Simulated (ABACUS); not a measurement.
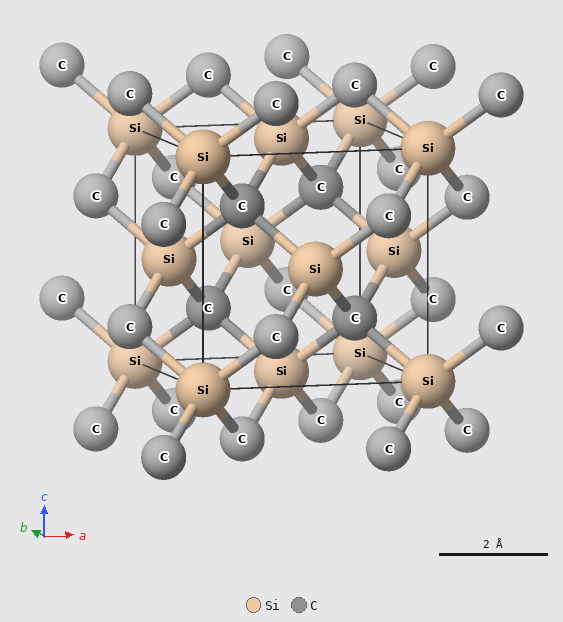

*The structure as given in the input (ball-and-stick view of the cell 4 times as large as that of the calculation, set on its symmetry axes, seen slightly off an axis; neighbours outside the cell are drawn fainter).*

Near neighbours in the crystal (not all of them lie inside the picture): Si has 4 C at 1.89 Å; C has 4 Si at 1.89 Å.

**Run report: SiC, band-structure run**

- system: SiC (F-43m, 2 atoms in the cell)
- method: Kohn-Sham DFT of a periodic cell, PBE, PseudoDojo NC SR 0.5 PBE standard, no spin polarisation (ABACUS 3.10.1)

The structure derives from an entry of the Crystallography Open Database. It belongs to a series of runs on one base structure; here: bands on the converged density.

Input file:
```
INPUT_PARAMETERS
suffix              SiC
calculation         nscf
basis_type          pw
pseudo_dir          ./
symmetry            -1
dft_functional      pbe
ecutwfc             82.0
pseudo_rcut         10
nspin               1
nbands              14
ks_solver           dav
smearing_method     fd
smearing_sigma      0.00367493
scf_thr             1e-08
scf_nmax            100
mixing_type         broyden
mixing_beta         0.7
init_chg            file
pw_diag_thr         1e-07
out_band            1
kpar                4
```

File STRU:
```
ATOMIC_SPECIES
Si 28.0850 Si.upf
C 12.0110 C.upf

LATTICE_CONSTANT
1.8897261246

LATTICE_VECTORS
0.0000000000 2.1790000000 2.1790000000
2.1790000000 0.0000000000 2.1790000000
2.1790000000 2.1790000000 0.0000000000

ATOMIC_POSITIONS
Direct

Si
0.0
1
0.0000000000 0.0000000000 0.0000000000 1 1 1

C
0.0
1
0.2500000000 0.2500000000 0.2500000000 1 1 1
```

File KPT:
```
K_POINTS
12
Line
0.00000000 0.00000000 0.00000000 10 // G
0.50000000 0.00000000 0.50000000 10 // X
0.50000000 0.25000000 0.75000000 10 // W
0.37500000 0.37500000 0.75000000 10 // K
0.00000000 0.00000000 0.00000000 10 // G
0.50000000 0.50000000 0.50000000 10 // L
0.62500000 0.25000000 0.62500000 10 // U
0.50000000 0.25000000 0.75000000 10 // W
0.50000000 0.50000000 0.50000000 10 // L
0.37500000 0.37500000 0.75000000 1 // K
0.62500000 0.25000000 0.62500000 10 // U
0.50000000 0.00000000 0.50000000 1 // X
```

Hardware: 4 threads of Intel Xeon (Sapphire Rapids), 16 GiB of memory available, shared host.

Command:
```bash
OMP_NUM_THREADS=1 mpirun -np 4 abacus > log
```

Output:
```
ABACUS v3.10.1

               Atomic-orbital Based Ab-initio Computation at UStc

 ------------------------------------------------------------------------------------

 READING GENERAL INFORMATION
                           global_out_dir = OUT.SiC/
                           global_in_card = INPUT
                               pseudo_dir = ./
                              orbital_dir =
                                    DSIZE = 4
                                    GSIZE = 1

 READING UNITCELL INFORMATION
                                    ntype = 2
                  lattice constant (Bohr) = 1.88973
              lattice constant (Angstrom) = 1

 READING ATOM TYPE 1
                               atom label = Si
                      L=0, number of zeta = 1
                      L=1, number of zeta = 1
                      L=2, number of zeta = 1
             number of atom for this type = 1

 READING ATOM TYPE 2
                               atom label = C
                      L=0, number of zeta = 1
                      L=1, number of zeta = 1
                      L=2, number of zeta = 1
             number of atom for this type = 1

                        TOTAL ATOM NUMBER = 2
DIRECT COORDINATES
    atom                   x                   y                   z     mag                  vx                  vy                  vz
taud_Si1            0.0000000000        0.0000000000        0.0000000000  0.0000        0.0000000000        0.0000000000        0.0000000000
taud_C1            0.2500000000        0.2500000000        0.2500000000  0.0000        0.0000000000        0.0000000000        0.0000000000

                          Volume (Bohr^3) = 139.636
                             Volume (A^3) = 20.6919

 Lattice vectors: (Cartesian coordinate: in unit of a_0)
                   +0              +2.179              +2.179
               +2.179                  +0              +2.179
               +2.179              +2.179                  +0
 Reciprocal vectors: (Cartesian coordinate: in unit of 2 pi/a_0)
            -0.229463           +0.229463           +0.229463
            +0.229463           -0.229463           +0.229463
            +0.229463           +0.229463           -0.229463
 The esolver type has been set to : ksdft_pw

                PAO radial cut off (Bohr) = 10

 Read in pseudopotential file is Si.upf
                     pseudopotential type = NC
          exchange-correlation functional = PBE
                 nonlocal core correction = 1
                        valence electrons = 4
                                     lmax = 2
                           number of zeta = 2
                     number of projectors = 6
                           L of projector = 0
                           L of projector = 0
                           L of projector = 1
                           L of projector = 1
                           L of projector = 2
                           L of projector = 2
                PAO radial cut off (Bohr) = 10

 Read in pseudopotential file is C.upf
                     pseudopotential type = NC
          exchange-correlation functional = PBE
                 nonlocal core correction = 1
                        valence electrons = 4
                                     lmax = 1
                           number of zeta = 2
                     number of projectors = 4
                           L of projector = 0
                           L of projector = 0
                           L of projector = 1
                           L of projector = 1
     initial pseudo atomic orbital number = 8

 SETUP THE ELECTRONS NUMBER
            electron number of element Si = 4
      total electron number of element Si = 4
             electron number of element C = 4
       total electron number of element C = 4
            AUTOSET number of electrons:  = 8
                           occupied bands = 4
                                   NBANDS = 14
                                   NLOCAL = 18

 SETUP THE PLANE WAVE BASIS
 energy cutoff for charge/potential (unit:Ry) = 328
            fft grid for charge/potential = [ 36, 36, 36 ]
                        fft grid division = [ 1, 1, 1 ]
        big fft grid for charge/potential = [ 36, 36, 36 ]
                                     nbxx = 46656
                                     nrxx = 46656

 SETUP PLANE WAVES FOR CHARGE/POTENTIAL
                    number of plane waves = 14067
                         number of sticks = 769

 PARALLEL PW FOR CHARGE/POTENTIAL
     PROC   COLUMNS(POT)             PW
        1            769          14067
 --------------- sum -------------------
        1            769          14067
                            number of |g| = 190
                                  max |g| = 29.6438
                                  min |g| = 0

----------- Double Check Mixing Parameters Begin ------------
mixing_type: broyden
mixing_beta: 0.7
mixing_gg0: 1
mixing_gg0_min: 0.1
mixing_ndim: 8
----------- Double Check Mixing Parameters End ------------

 SETUP K-POINTS
                                    nspin = 1
                                   nkstot = 102
K-POINTS DIRECT COORDINATES
 KPOINTS    DIRECT_X    DIRECT_Y    DIRECT_Z  WEIGHT
       1  0.00000000  0.00000000  0.00000000  1.0000
       2  0.05000000  0.00000000  0.05000000  1.0000
       3  0.10000000  0.00000000  0.10000000  1.0000
       4  0.15000000  0.00000000  0.15000000  1.0000
       5  0.20000000  0.00000000  0.20000000  1.0000
       6  0.25000000  0.00000000  0.25000000  1.0000
       7  0.30000000  0.00000000  0.30000000  1.0000
       8  0.35000000  0.00000000  0.35000000  1.0000
       9  0.40000000  0.00000000  0.40000000  1.0000
      10  0.45000000  0.00000000  0.45000000  1.0000
      11  0.50000000  0.00000000  0.50000000  1.0000
      12  0.50000000  0.02500000  0.52500000  1.0000
      13  0.50000000  0.05000000  0.55000000  1.0000
      14  0.50000000  0.07500000  0.57500000  1.0000
      15  0.50000000  0.10000000  0.60000000  1.0000
      16  0.50000000  0.12500000  0.62500000  1.0000
      17  0.50000000  0.15000000  0.65000000  1.0000
      18  0.50000000  0.17500000  0.67500000  1.0000
      19  0.50000000  0.20000000  0.70000000  1.0000
      20  0.50000000  0.22500000  0.72500000  1.0000
      21  0.50000000  0.25000000  0.75000000  1.0000
      22  0.48750000  0.26250000  0.75000000  1.0000
      23  0.47500000  0.27500000  0.75000000  1.0000
      24  0.46250000  0.28750000  0.75000000  1.0000
      25  0.45000000  0.30000000  0.75000000  1.0000
      26  0.43750000  0.31250000  0.75000000  1.0000
      27  0.42500000  0.32500000  0.75000000  1.0000
      28  0.41250000  0.33750000  0.75000000  1.0000
      29  0.40000000  0.35000000  0.75000000  1.0000
      30  0.38750000  0.36250000  0.75000000  1.0000
[... 72 further k points ...]

           k-point number in this process = 26
       minimum distributed K point number = 25

[... K-POINTS CARTESIAN COORDINATES: 26 rows ...]

[... K-POINTS DIRECT COORDINATES: 26 rows ...]

 SETUP PLANE WAVES FOR WAVE FUNCTIONS
     energy cutoff for wavefunc (unit:Ry) = 82
              fft grid for wave functions = [ 36, 36, 36 ]
                    number of plane waves = 2277
                         number of sticks = 235

 PARALLEL PW FOR WAVE FUNCTIONS
     PROC   COLUMNS(POT)             PW
        1            235           2277
 --------------- sum -------------------
        1            235           2277

 SETUP NONLOCAL PSEUDOPOTENTIALS IN PLANE WAVE BASIS
 Si non-local projectors:
 projector 1 L=0
 projector 2 L=0
 projector 3 L=1
 projector 4 L=1
 projector 5 L=2
 projector 6 L=2
 C non-local projectors:
 projector 1 L=0
 projector 2 L=0
 projector 3 L=1
 projector 4 L=1
      TOTAL NUMBER OF NONLOCAL PROJECTORS = 26

 Init Non-Local PseudoPotential table :
 Init Non-Local-Pseudopotential done.

                                     npwx = 1807

 Make real space PAO into reciprocal space.
       max mesh points in Pseudopotential = 1001
     dq(describe PAO in reciprocal space) = 0.01
                                    max q = 1091

 number of pseudo atomic orbitals for Si is 2
WARNING: norm of atomic wavefunction # 2 of atomic type Si is 0.999847, renormalized

 number of pseudo atomic orbitals for C is 2
WARNING: norm of atomic wavefunction # 2 of atomic type C is 0.999989, renormalized

 -------------------------------------------
 NONSELF-CONSISTENT
 -------------------------------------------
                                 init_chg = file
 try to read charge from file
 Read in the charge density: OUT.SiC//SiC-CHARGE-DENSITY.restart

 PW ALGORITHM --------------- ION=   1  ELEC=   1--------------------------------
 k(1/102) Iter steps (avg)=10 threshold=1e-07
 k(2/102) Iter steps (avg)=11 threshold=1e-07
 k(3/102) Iter steps (avg)=11 threshold=1e-07
 k(4/102) Iter steps (avg)=11 threshold=1e-07
 k(5/102) Iter steps (avg)=10 threshold=1e-07
 k(6/102) Iter steps (avg)=12 threshold=1e-07
 k(7/102) Iter steps (avg)=13 threshold=1e-07
 k(8/102) Iter steps (avg)=15 threshold=1e-07
 k(9/102) Iter steps (avg)=28 threshold=1e-07
 k(10/102) Iter steps (avg)=15 threshold=1e-07
 k(11/102) Iter steps (avg)=16 threshold=1e-07
 k(12/102) Iter steps (avg)=14 threshold=1e-07
 k(13/102) Iter steps (avg)=16 threshold=1e-07
 k(14/102) Iter steps (avg)=16 threshold=1e-07
 k(15/102) Iter steps (avg)=28 threshold=1e-07
 k(16/102) Iter steps (avg)=28 threshold=1e-07
 k(17/102) Iter steps (avg)=19 threshold=1e-07
 k(18/102) Iter steps (avg)=17 threshold=1e-07
 k(19/102) Iter steps (avg)=26 threshold=1e-07
 k(20/102) Iter steps (avg)=21 threshold=1e-07
 k(21/102) Iter steps (avg)=37 threshold=1e-07
 k(22/102) Iter steps (avg)=25 threshold=1e-07
 k(23/102) Iter steps (avg)=30 threshold=1e-07
 k(24/102) Iter steps (avg)=19 threshold=1e-07
 k(25/102) Iter steps (avg)=18 threshold=1e-07
 k(26/102) Iter steps (avg)=15 threshold=1e-07
[... levels at 26 k points of this process ...]

 Density error is 0.00000000000
                          Error Threshold = 1.00000000000e-07
----------------------------------------------------------
     Energy           Rydberg                 eV
----------------------------------------------------------
 E_KohnSham     -20.5730595150       -279.9108346966
 E_KS(sigma->0) -20.5730595085       -279.9108346089
 E_Harris       -20.5730595150       -279.9108346966
 E_band         2.0827234654         28.3369064883
 E_one_elec     5.5820687440         75.9479415458
 E_Hartree      2.3341797108         31.7581442231
 E_xc           -7.5580861873        -102.8330381230
 E_Ewald        -20.9312217695       -284.7838821670
 E_entropy(-TS) -0.0000000129        -0.0000001755
 E_descf        0.0000000000         0.0000000000
 E_exx          0.0000000000         0.0000000000
 E_Fermi        0.7501000336         10.2056345275
----------------------------------------------------------

 charge density convergence is achieved
 final etot is -279.91083470 eV
 EFERMI = 10.205634528 eV

 STATE ENERGY(eV) AND OCCUPATIONS    NSPIN == 1
 1/26 kpoint (Cartesian) = 0.0000 0.0000 0.0000 (1807 pws)
       1       -5.91343      0.0196078
       2        9.49553      0.0196078
       3        9.49553      0.0196078
       4        9.49553      0.0196078
       5        15.7200    2.48688e-50
       6        16.8071    8.96964e-60
       7        16.8071    8.96964e-60
       8        16.8071    8.96963e-60
       9        24.0245        0.00000
      10        24.0245        0.00000
      11        25.9544        0.00000
      12        26.7789        0.00000
      13        26.7789        0.00000
      14        26.7789        0.00000

 2/26 kpoint (Cartesian) = 0.0000 0.022946 0.0000 (1787 pws)
       1       -5.84817      0.0196078
       2        9.28809      0.0196078
       3        9.36631      0.0196078
       4        9.36631      0.0196078
       5        15.9007    6.70001e-52
       6        16.6376    2.66142e-58
       7        16.9950    2.09393e-61
       8        16.9950    2.09393e-61
       9        23.1409        0.00000
      10        24.0978        0.00000
      11        26.1788        0.00000
      12        26.9099        0.00000
      13        26.9099        0.00000
      14        27.5493        0.00000

 3/26 kpoint (Cartesian) = 0.0000 0.045893 0.0000 (1780 pws)
       1       -5.65302      0.0196078
       2        8.73934      0.0196078
       3        9.02199      0.0196078
       4        9.02199      0.0196078
       5        15.9786    1.40890e-52
       6        16.5214    2.71985e-57
       7        17.5120    6.76423e-66
       8        17.5120    6.76423e-66
       9        21.6603        0.00000
      10        24.3172        0.00000
      11        26.9426        0.00000
      12        27.3027        0.00000
      13        27.3027        0.00000
      14        28.6244        0.00000

 4/26 kpoint (Cartesian) = 0.0000 0.068839 0.0000 (1756 pws)
       1       -5.32992      0.0196078
       2        7.98083      0.0196078
       3        8.55434      0.0196078
       4        8.55434      0.0196078
       5        15.3116    8.76430e-47
       6        16.8369    4.94284e-60
       7        18.2578    2.24952e-72
       8        18.2578    2.24952e-72
       9        20.5312        0.00000
      10        24.6812        0.00000
      11        27.9543        0.00000
      12        27.9543        0.00000
      13        28.0918        0.00000
      14        29.5058        0.00000

 5/26 kpoint (Cartesian) = 0.0000 0.091785 0.0000 (1748 pws)
       1       -4.88246      0.0196078
       2        7.10250      0.0196078
       3        8.04757      0.0196078
       4        8.04757      0.0196078
       5        14.4658    1.94724e-39
       6        16.5777    8.81372e-58
       7        19.1363    5.26717e-80
       8        19.1363    5.26717e-80
       9        20.3617        0.00000
      10        25.1865        0.00000
      11        28.8523        0.00000
      12        28.8523        0.00000
      13        29.4807        0.00000
      14        30.2919        0.00000

 6/26 kpoint (Cartesian) = 0.0000 0.11473 0.0000 (1748 pws)
       1       -4.31653      0.0196078
       2        6.14665      0.0196078
       3        7.56013      0.0196078
       4        7.56013      0.0196078
       5        13.5541    1.61418e-31
       6        15.8469    1.96317e-51
       7        20.0757    3.64792e-88
       8        20.0757    3.64792e-88
       9        21.0009        0.00000
      10        25.8270        0.00000
      11        29.9587        0.00000
      12        29.9587        0.00000
      13        30.7799        0.00000
      14        31.2916        0.00000

[... levels at 20 further k points ...]

 --------------------------------------------
 !FINAL_ETOT_IS -279.9108346966339 eV
 --------------------------------------------

 Output bands in file: OUT.SiC/BANDS_1.dat
```

Results in brief:

- outcome: converged
- space group (tolerance 0.01 Å): F-43m (216)
- electrons treated: 8
- Fermi energy of the self-consistent step: 10.182 eV
- gap on the band path: 1.36 eV
- wall time: 4.3 s (CPU time 17 s)
- peak memory: 0.36 GiB
